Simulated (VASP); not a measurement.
# Mo₂N: electron bands, by element

Mo₂N, tetragonal, space group I4₁/amd (No. 141), with a = 4.200 Å and c = 8.000 Å. Calculated in VASP with the LDA functional (9 × 9 × 9 k-points). The size of the dots shows how much of each state lies on each element, as shares of the weight projected on atoms.

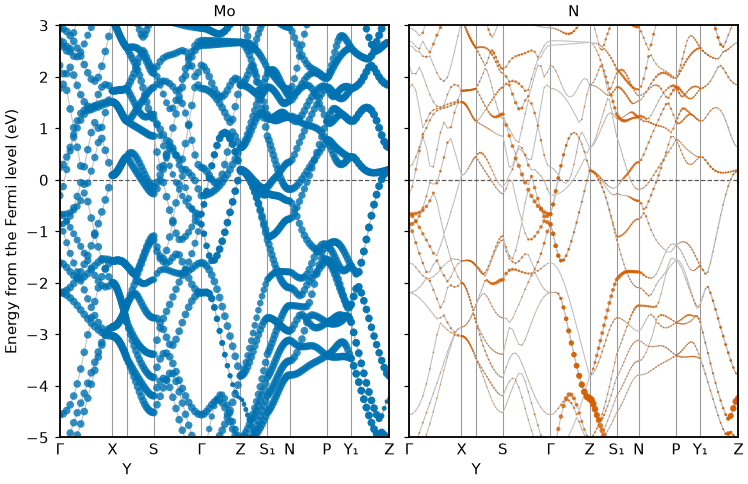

Within 0.3 eV of the Fermi level the states on these lines have 95 % of their weight on Mo and 5 % on N. The run leaves out spin–orbit coupling, which splits some of these bands by up to a few tenths of an eV.

The run (VASP, SCF and bands, LDA, Mo2N, 6 atoms, k-mesh 9×9×9, cutoff 520 eV) took 2.8 min on 4 MPI ranks of Intel Xeon Platinum 8175M at 2.50GHz (Skylake/Cascade Lake), shared host.
